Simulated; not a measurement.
# Angle-resolved view of trilayer T-CdCl2, part 2 of 3

How far below the vacuum do the levels of trilayer T-CdCl2 lie, and where along the normal do they sit?

DFT, PBEsol, plane-wave PAW, default files, scalar-relativistic (the session's first sound run).

So far, ionisation potential, upper face (eV): step 3 (relaxing the atoms) 7.84.

### Step 4. Bands by layer

This is the main run. States are solved along the surface zone's path and weighed by where they lie along the normal, since photoemission sees the top layers.

Contents of input.yaml:

```yaml
crystal:
  lattice:
    - [3.8500000002, 0.0, 0.0]
    - [-1.9250000001, 3.3341978048, 0.0]
    - [0.0, 0.0, 29.55]
  atoms:
    - { symbol: Cl, position: [0.6666666667, 0.3333333333, 0.7360822052] }
    - { symbol: Cd, position: [0.0, 0.0, 0.688617976] }
    - { symbol: Cl, position: [0.3333333333, 0.6666666667, 0.6414857316] }
    - { symbol: Cl, position: [0.0, 0.0, 0.5472040723] }
    - { symbol: Cd, position: [0.3333333333, 0.6666666667, 0.5] }
    - { symbol: Cl, position: [0.6666666667, 0.3333333333, 0.4527959277] }
    - { symbol: Cl, position: [0.3333333333, 0.6666666667, 0.3585142684] }
    - { symbol: Cd, position: [0.6666666667, 0.3333333333, 0.311382024] }
    - { symbol: Cl, position: [0.0, 0.0, 0.2639177948] }
kpoints:
  mp_grid: { grid: [12, 12, 1] }
scf:
  occupations: { method: fermi_dirac, width: 0.02 }
  n_extra_bands: 13
hamiltonian:
  xc: pbesol
  pseudopotentials: { kind: paw }
output:
  forces: true
  write_potential: true
  volumetric_format: []
  efg: { contact_densities: true }
  dos:
    projected: true
    de: 0.05
    e_range: [-30, 12]
    method: { smearing: { sigma: 0.12, scheme: gaussian } }
  eigenstates:
    kpoints:
      - [0.33333333, 0.33333333, 0.0]
      - [0.31666667, 0.31666667, 0.0]
      - [0.3, 0.3, 0.0]
      - [0.28333333, 0.28333333, 0.0]
      - [0.26666667, 0.26666667, 0.0]
      - [0.25, 0.25, 0.0]
      # [... 40 more points ...]
      - [0.36666667, 0.26666667, 0.0]
      - [0.35, 0.3, 0.0]
    e_range: [-8.0, 6.0]
    unfold:
      supercell_matrix: [[1, 0, 0], [0, 1, 0], [0, 0, 1]]
      layers:
        axis: 3
        edges: [0.128554, 0.334948, 0.428969, 0.571031, 0.665051, 0.871446]
```

Launch:

```sh
$ dft run input.yaml --threads 4 --pin off --max-ram 12288MiB --backend cpu --events-out ev --progress --plain --runs-dir out
```

Numbers of over 12 decimals in the logs are rounded to 6 here.

Log:

```text
[...]
Cd: output.efg is read without spin–orbit coupling, which moves field gradients at and beside such atoms by some per cent and up to a factor of two; PAW files take it under magnetization.noncollinear and magnetization.spin_orbit
[...]
Crystal: 9 atoms, lattice volume = 379.323 Å³
Basis set: ecut = 420 eV, 7407 PW (Γ), exchange–correlation on 54×54×400 points (8 copies of the dense FFT grid, shifted against one another)
Bands: 64, of which v1, the nominal top of the filled ones, is band 51 counted from 1 (50 counted from 0)
Symmetry: 12 space group operations
[...]
k-points: 19 of 144
[...]
SCF iter   1: F=—  HF=-30926.786891 eV  |F-HF|=—  |Δ(HF+E_count)|=         —  Δρ=3.96e-3  dr2=7.51e-2  ethr=1.77e-3  ⟨swp⟩=12.4  Hψ=6567  notcnv=0  defer=13
[...]
SCF iter   7: F=-30926.762826 eV  HF=-30926.762826 eV  |F-HF|=1.17e-8  |Δ(HF+E_count)|=   1.12e-7  Δρ=1.90e-6  dr2=2.48e-8  ethr=9.80e-11  ⟨swp⟩=30.6  Hψ=9898  notcnv=0
SCF 1 converged in 7 iterations: F = -30926.762826 eV  dr2 = 2.48e-8
[...]
SCF converged after 7 iterations
Free energy (F): -30926.762826 eV
[...]
Internal energy: -30926.762826 eV  (E = F + TS)
E sigma→0 (E₀):  -30926.762826 eV
Fermi energy:    0.873997 eV
[...]
--- Forces (eV/Å), atoms counted from 1 ---
  atom   1  Cl     0.00000000    -0.00000000     0.06052160
  atom   2  Cd     0.00000000     0.00000000     0.03986587
  atom   3  Cl     0.00000000     0.00000000     0.01678839
  atom   4  Cl     0.00000000    -0.00000000    -0.01946976
  atom   5  Cd     0.00000000     0.00000000     0.00000000
  atom   6  Cl     0.00000000     0.00000000     0.01946976
  atom   7  Cl     0.00000000    -0.00000000    -0.01678839
  atom   8  Cd    -0.00000000    -0.00000000    -0.03986587
  atom   9  Cl     0.00000000     0.00000000    -0.06052160
  max |Σ_I F_I| component: 1.85e-17 eV/Å
--- PAW observables at the nuclei: V_zz in 10²¹ V/m², potentials from the cell's mean, atoms counted from 1 ---
  atom   1  Cl V_zz =    -4.004738   η = 0.0000   by run symmetry: allowed
            electrostatic potential = -1769.799760 V   contact ρ = 24019.136083 e/Å³
  atom   2  Cd V_zz =    +2.665741   η = 0.0000   by run symmetry: allowed
            electrostatic potential = -7696.938948 V   contact ρ = 1034340.305468 e/Å³
  atom   3  Cl V_zz =    -3.942220   η = 0.0000   by run symmetry: allowed
            electrostatic potential = -1769.765188 V   contact ρ = 24019.334987 e/Å³
  atom   4  Cl V_zz =    -3.931404   η = 0.0000   by run symmetry: allowed
            electrostatic potential = -1769.764619 V   contact ρ = 24019.346099 e/Å³
  atom   5  Cd V_zz =    +2.741927   η = 0.0000   by run symmetry: allowed
            electrostatic potential = -7696.924261 V   contact ρ = 1034340.478538 e/Å³
  atom   6  Cl V_zz =    -3.931404   η = 0.0000   by run symmetry: allowed
            electrostatic potential = -1769.764619 V   contact ρ = 24019.346099 e/Å³
  atom   7  Cl V_zz =    -3.942220   η = 0.0000   by run symmetry: allowed
            electrostatic potential = -1769.765188 V   contact ρ = 24019.334987 e/Å³
  atom   8  Cd V_zz =    +2.665741   η = 0.0000   by run symmetry: allowed
            electrostatic potential = -7696.938948 V   contact ρ = 1034340.305468 e/Å³
  atom   9  Cl V_zz =    -4.004738   η = 0.0000   by run symmetry: allowed
            electrostatic potential = -1769.799760 V   contact ρ = 24019.136083 e/Å³
--- Band table (eV; the first three rows and the last of 19) ---
  k-point 0: bands = [... 47 lower, -1.0777, -1.0777, -1.0365, -1.0365, 2.6101, 3.0214, 3.5060, 4.9791, ... 9 higher]
  k-point 1: bands = [... 47 lower, -1.1634, -1.1229, -1.0845, -1.0369, 2.8512, 3.2049, 3.6245, 5.2169, ... 9 higher]
  k-point 2: bands = [... 47 lower, -1.1920, -1.0970, -1.0603, -1.0339, 3.3923, 3.6142, 3.8668, 5.7082, ... 9 higher]
  k-point 18: bands = [... 47 lower, -1.3439, -1.2837, -1.2131, -1.2131, 4.4211, 4.4248, 4.4248, 7.2732, ... 9 higher]
```

Wall time 24 s (4 threads of Arm Neoverse V1, shared host); peak memory 1.2 GiB; 92 s of CPU time.

Numbers from this step:

| Quantity | Value |
| --- | --- |
| free energy | -30926.7628 eV |
| Fermi energy | 0.8740 eV |
| zero of energy | valence-band maximum |
| share of occupied states in no projected shell | 0.0072 of the occupied states in the window |

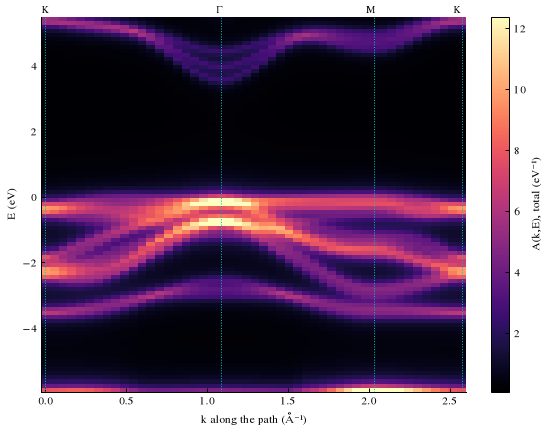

A(k,E), total over k along the path and E. Zero: valence-band maximum.

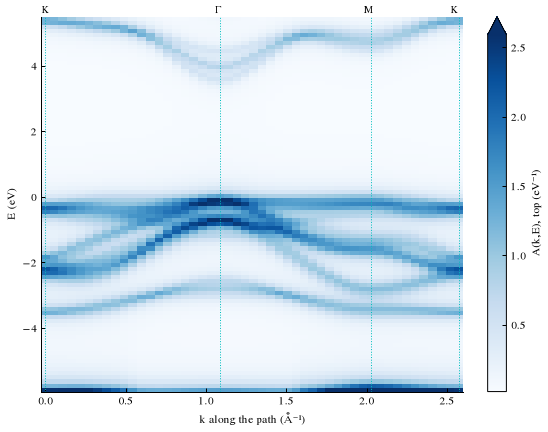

A(k,E), top over k along the path and E. Zero: valence-band maximum.

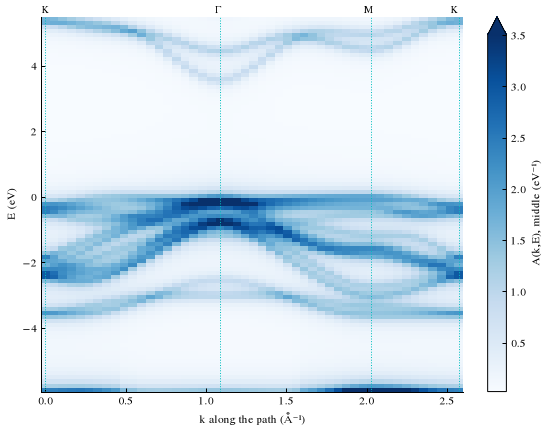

A(k,E), middle over k along the path and E. Zero: valence-band maximum.

Peaks of A(k,E) at the labelled points: for each region the eleven nearest the zero at most, each over 6 % of that point's highest, and the highest may be left out; weight and spread sum the levels within three half widths or 0.3 eV, so near peaks share levels. Peaks of the spectral function, the first 40 of 57 rows:

```csv
point,weight on,E (eV),A (1/eV),weight near the peak,rms spread of levels (eV)
K,total,-3.52,6.555,3,0.023
K,total,-2.24,10.05,9,0.229
K,total,-1.86,7.966,6,0.18
K,total,-0.36,9.834,6,0.09
K,total,5.36,6.361,3,0.002
K,top,-3.5,1.34,0.598,0.005
K,top,-2.22,2.273,1.823,0.213
K,top,-1.86,1.614,1.37,0.179
K,top,-0.36,2.065,1.214,0.084
K,top,5.38,1.451,0.684,0
K,middle,-3.56,2.132,0.959,0.008
K,middle,-2.38,3.288,1.746,0.089
K,middle,-1.84,2.466,1.431,0.166
K,middle,-0.44,2.493,1.688,0.107
K,middle,-0.3,2.491,1.688,0.107
K,middle,5.36,1.99,0.937,0
Γ,total,-2.78,3.519,3,0.194
Γ,total,-2.56,3.134,3,0.194
Γ,total,-0.76,14.32,8,0.153
Γ,total,-0.16,13.89,7,0.061
Γ,total,3.56,2.513,2,0.206
Γ,total,3.96,2.638,2,0.206
Γ,total,4.44,2.465,1,0
Γ,top,-2.78,0.9,0.655,0.17
Γ,top,-0.74,2.8,1.302,0.045
Γ,top,-0.14,2.787,1.368,0.055
Γ,top,3.56,0.489,0.509,0.196
Γ,top,3.96,0.792,0.509,0.196
Γ,top,4.44,0.454,0.17,0
Γ,middle,-3,1.088,0.473,0.046
Γ,middle,-2.54,0.9,0.367,0.06
Γ,middle,-0.8,3.841,2.282,0.158
Γ,middle,-0.18,4.419,2.283,0.065
Γ,middle,3.56,0.869,0.408,0.099
Γ,middle,4.46,1.088,0.488,0
M,total,-3.44,5.015,4,0.217
M,total,-2.82,4.826,3,0.13
M,total,-1.6,7.89,6,0.202
M,total,-0.22,7.625,6,0.188
M,total,4.54,3.036,3,0.193
```

The DOS has structure finer than the step of the table below, so its rows give means over 2 eV, whole bins alone (the curve runs from -15.7 to 8.54 eV). Peaks (eV: height): total -13.2: 31.5, -6.1: 60.1, -0.3: 20.7, 5.0: 9.51; Cl 3p -6.4: 2.82, -1.7: 11.2, -0.3: 19.3, 5.0: 2.79; Cd 4d -6.1: 57.9; Cd 5s -13.6: 0.794, -3.5: 2.55, 5.0: 5.69; Cl 3s -13.2: 30.2.

* holds the states left over by the projection beside any projected weight of its own. Table of DOS by E, zero at the valence-band maximum; means over each step; values in states/eV/cell:

```csv
E (eV),total,Cl 3p,Cd 4d,Cd 5s,Cl 3s,Cd 5p*
-14,5.58,0.0284,0.105,0.216,5.22,0.00146
-12,0.421,0.00129,0.0107,0.00104,0.407,9.6e-5
-10,0,0,0,0,0,0
-8,0,0,0,0,0,0
-6,15.0,0.663,14.2,0.0218,0.110,0.0169
-4,2.53,1.69,0.103,0.646,0.0740,0.0165
-2,8.21,7.63,0.191,0.125,0.0585,0.209
0,7.26,6.81,0.386,0.00517,0.00647,0.0500
2,0,0,0,0,0,0
4,1.61,0.451,0.00149,0.965,0.0805,0.115
6,2.31,0.429,8.9e-4,0.852,0.0295,0.998
```

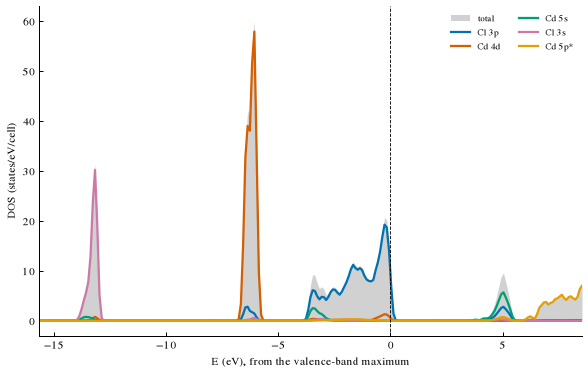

DOS, plotted against E.

Sums over each group's atoms; a table of it gives point samples, which can step over narrow peaks. The DOS of the group by E, zero at the valence-band maximum; 7 of 12 lines; values in states/eV:

```csv
E (eV),other layers: Cl 3p,layer 2: Cd 4d,other layers: Cd 4d,middle: Cd 4d,layer 1: Cl 3p,layer 3: Cl 3p,middle: Cd 5s
-5.0,0,0,0,0,0,0,0
-2.5,3.98,0.0615,0.0615,0.0706,0.953,1.02,0.0259
0.0,7.22,0.179,0.179,0.264,1.21,1.64,0.00113
2.5,0,0,0,0,0,0,0
5.0,1.77,0.00221,0.00221,0.00223,0.446,0.447,1.80
7.5,0.0624,3.4e-4,3.4e-4,3.5e-4,0.0153,0.0150,0.0266
```

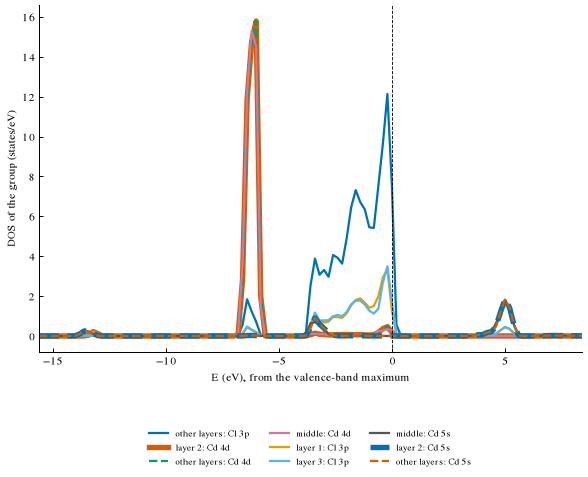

DOS of the group, plotted against E.

This run's widths, added to any smearing of the DOS itself: Gaussian 0.45 eV, Lorentzian 0.05 eV plus 0.08 an eV of depth. The intensity by binding energy, zero at the valence-band maximum; values in % of the maximum within 13 eV:

```csv
binding energy (eV),21.2 eV,150 eV,1486.7 eV,8047.8 eV,9251.7 eV
0,64.6,63.3,9.29,7.89,7.96
2,49.4,49.2,6.55,6.79,7.18
4,6.39,6.69,3.60,6.61,7.54
6,20.1,15.8,89.2,89.3,89.4
8,1.07,1.37,4.00,4.85,5.04
10,0.281,1.55,1.38,3.59,4.09
12,-,8.37,3.90,17.6,20.7
14,-,17.8,7.98,38.7,45.7
```

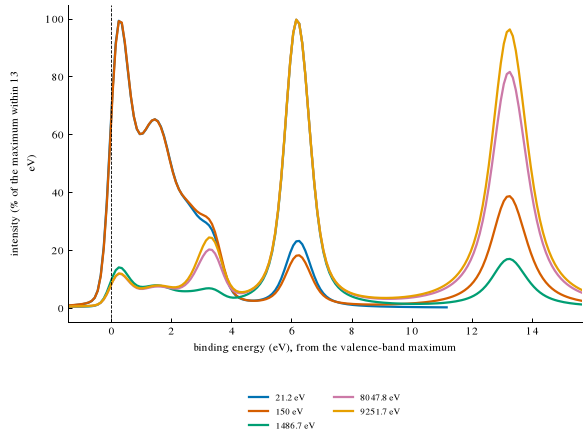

Intensity against binding energy.

Maxima picked by a test of local sharpness, so broad peaks and shoulders can be missing; peaks within 0.45 eV of a curve's cut are left out. Valence peaks, by row:

```csv
photon energy (eV),binding energy (eV),height (% of the maximum within 13 eV),main shell,its share (%)
21.2,6.233,23.27,Cd 4d,69.65
21.2,1.433,65.19,Cl 3p,99.51
21.2,0.283,100,Cl 3p,99.21
150,13.23,38.72,Cl 3s,98.67
150,6.233,18.26,Cd 4d,53.67
150,1.433,65.2,Cl 3p,99.19
150,0.283,100,Cl 3p,99.34
1487,13.23,16.96,Cl 3s,94.43
1487,6.183,100,Cd 4d,98.68
1487,3.233,6.783,Cl 3p,40.12
1487,1.483,7.795,Cl 3p,79.03
1487,0.283,14.07,Cl 3p,66.75
8048,13.23,81.73,Cl 3s,96.83
8048,6.183,100,Cd 4d,95.98
8048,3.283,20.28,Cd 5s,64.4
8048,1.583,7.404,Cl 3p,59.26
8048,0.283,11.86,Cl 3p,57.05
9252,13.23,96.43,Cl 3s,96.78
9252,6.183,100,Cd 4d,95.3
9252,3.283,24.45,Cd 5s,68.37
9252,1.583,7.74,Cl 3p,56.72
9252,0.283,11.97,Cl 3p,56.58
```

The planar mean, electrostatic potential oscillates, so the rows of the table below give means over windows of 2 Å about each position, cut where the curve ends. Its maxima inside the range that stand out by 2 % of the span (Å: eV): 8.6: -1.50, 9.8: -1.66, 12.0: 7.19, 14.2: -1.61, 15.4: -1.61, 17.6: 7.19, 19.8: -1.66, 21.0: -1.50. Its minima: 8.0: -2.95, 9.2: -2.98, 10.5: -3.08, 13.4: -3.05, 14.8: -3.02, 16.1: -3.05, 19.1: -3.08, 20.4: -2.98, 21.6: -2.95.

From the valence-band maximum. Planar mean, electrostatic potential against z; means over each step:

```csv
z (Å),"planar mean, electrostatic potential (eV)"
0,7.84
2,7.84
4,7.83
6,7.45
8,-1.06
10,-2.26
12,5.03
14,-2.31
16,-1.02
18,4.01
20,-2.33
22,0.845
24,7.75
26,7.84
28,7.84
```

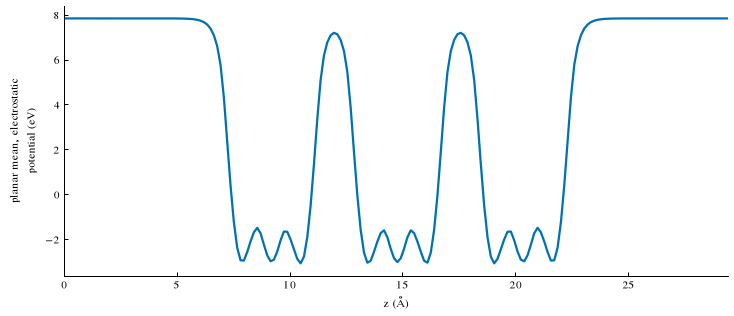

Planar mean, electrostatic potential against z.

Shapes are the site's partial DOS without matrix elements, which overweights lines from ligand s bands. Table of intensity by emission energy less the core level's binding energy, zero at the valence-band maximum; read off at these points; values in % of the unpolarised maximum:

```csv
emission energy less the core level's binding energy (eV),Cl K-beta,"Cl K-beta, E along x","Cl K-beta, E along y","Cl K-beta, E along z","Cl L2,3"
-15.0,0.312,0.285,0.285,0.364,12.4
-14.0,0.454,0.370,0.370,0.622,48.8
-13.0,0.569,0.453,0.453,0.800,91.5
-12.0,0.534,0.499,0.499,0.603,22.7
-11.0,0.614,0.614,0.614,0.613,7.53
-10.0,0.793,0.814,0.814,0.752,3.67
-9.0,1.13,1.18,1.18,1.03,2.19
-8.0,1.91,2.04,2.04,1.65,1.53
-7.0,5.01,5.53,5.53,3.95,1.64
-6.0,8.19,8.55,8.55,7.47,3.70
-5.0,6.33,6.66,6.66,5.66,0.978
-4.0,17.0,18.7,18.7,13.5,1.07
-3.0,44.9,45.1,45.1,44.5,3.83
-2.0,70.7,75.5,75.5,61.0,1.02
-1.0,88.8,87.7,87.7,91.0,0.689
-0.5,99.3,90.8,90.8,116,0.548
-0.4,99.5,90.4,90.4,118,0.518
0.0,75.6,67.2,67.2,92.5,0.357
1.0,12.0,10.9,10.9,14.1,0.219
```

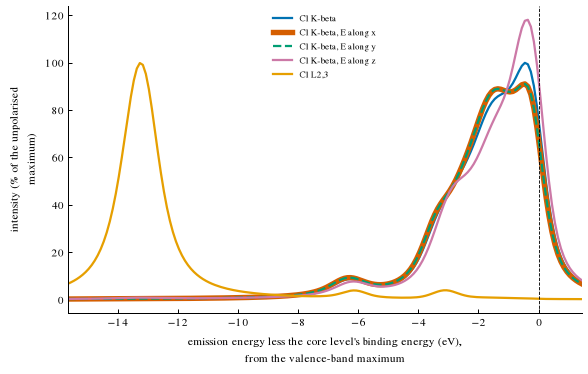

Intensity against emission energy less the core level's binding energy.

Window up to 8.5 eV. Shell moments, by row:

```csv
element,shell,occupied states an atom,centre of occupied part (eV),rms width of occupied part (eV),centre up to the window's top (eV),rms width up to the window's top (eV)
Cl,3s,1.958,-12.87,1.855,-12.53,3.061
Cl,3p,5.607,-1.609,1.486,-1.245,2.115
Cd,5s,0.6769,-5.497,4.222,1.283,5.626
Cd,5p*,0.196,-2.053,1.549,7.022,2.371
Cd,4d,9.99,-6.034,1.247,-6.032,1.259
```

The spectra weight each projected shell by its atomic cross section (Dirac–Hartree–Slater) and angular factor, for linear light with the analyser at 0° from the polarisation. Broadening, on top of any smearing of the DOS itself: a Gaussian of 0.45 eV and a Lorentzian of 0.05 eV plus 0.08 times the binding energy (full widths), Fermi edge at 300 K. Each atom is damped by exp[−depth/(λ cos θ)], θ = 45° from the normal, λ from the universal curve. Curves are cut 10 eV under the photon energy, above any shell that the free atom's threshold puts out of reach, or at the lower edge of the window: 11.2 eV at 21.2 eV, 15.7 eV at 150 eV, 15.7 eV at 1486.7 eV, 15.7 eV at 8047.8 eV and 15.7 eV at 9251.7 eV. A star in tables and legends marks shells that hold the states left over by the projection (0.7 % of the filled ones), a stand-in for orbitals that the files don't project on. Dipole terms alone, which is rough above 3 keV; no background, satellites or final-state effects.

Share of each shell in the spectrum's area (%), by photon energy:

```csv
shell,21.2 eV,150 eV,1486.7 eV,8047.8 eV,9251.7 eV
Cl 3s,0.0,25.0,17.4,49.7,53.1
Cl 3p,90.9,70.1,11.2,4.7,4.2
Cd 5s,0.0,0.6,0.9,5.9,6.9
Cd 4d,9.0,4.2,70.4,39.5,35.5
```

Cross sections used, in Mb an electron:

```csv
shell,21.2 eV,150 eV,1486.7 eV,8047.8 eV,9251.7 eV
Cl 3s,-,0.079,0.0012,2.0e-5,1.4e-5
Cl 3p,2.7,0.088,3.8e-4,1.4e-6,8.2e-7
Cd 5s,0.0084,0.012,3.6e-4,1.4e-5,1.0e-5
Cd 4d,0.96,0.037,0.0026,1.1e-5,6.4e-6
```

Regions along c: top from 19.7 to 25.8 Å, middle from 12.7 to 16.9 Å.

States with weight above 0.08 nearest the zero at K of the zone, within the window kept, -6.2 to 5.4 eV (levels that the program groups as degenerate share a row):

```csv
E (eV),"weight, total","weight, top","weight, middle"
-2.40,2.00,0.20,1.07
-2.38,1.00,0.25,0.22
-2.22,1.00,0.36,0.02
-2.19,2.00,0.42,0.43
-1.85,2.00,0.45,0.31
-1.83,1.00,0.14,0.67
-0.49,2.00,0.35,0.82
-0.40,1.00,0.27,0.01
-0.34,1.00,0.25,0.05
-0.27,2.00,0.34,0.80
```

States with weight above 0.08 nearest the zero at Γ of the zone, within the window kept, -6.2 to 5.4 eV (levels that the program groups as degenerate share a row):

```csv
E (eV),"weight, total","weight, top","weight, middle"
-2.53,1.00,0.22,0.35
-1.20,1.00,0.19,0.34
-0.85,2.00,0.16,1.17
-0.77,2.00,0.49,0.02
-0.72,1.00,0.29,0.04
-0.71,2.00,0.36,0.72
-0.27,1.00,0.14,0.39
-0.21,2.00,0.30,1.10
-0.14,2.00,0.60,0.02
-0.09,2.00,0.32,0.78
```

States with weight above 0.08 nearest the zero at M of the zone, within the window kept, -6.2 to 5.4 eV (levels that the program groups as degenerate share a row):

```csv
E (eV),"weight, total","weight, top","weight, middle"
-1.59,1.00,0.18,0.38
-1.57,1.00,0.17,0.41
-1.37,1.00,0.29,0.02
-1.17,1.00,0.14,0.40
-0.57,1.00,0.18,0.39
-0.31,1.00,0.15,0.49
-0.27,1.00,0.31,0.02
-0.17,1.00,0.29,0.01
-0.06,1.00,0.14,0.44
0.00,1.00,0.15,0.40
```

The largest force component on a free atom is 0.061 eV/Å. The relaxation held a dispersion term that this run leaves out, so the two needn't agree; the term doesn't enter the levels.

(Part 2 of 3 ends here.)

[Logs are printed without paths, hosts, clocks, repeated set-up lines and the standing remarks that a program may print on its own settings, such as how far it seeks lower states.]

[Hosts, paths, dates, database ids (printed as entryN), source tags and the programs' standing remarks are cut or masked in the printed files.]

[Maps of the electrostatic potential energy from the program leave out the sawtooth potential of an applied field or a dipole correction, so their vacuum need not be flat; work functions include it.]
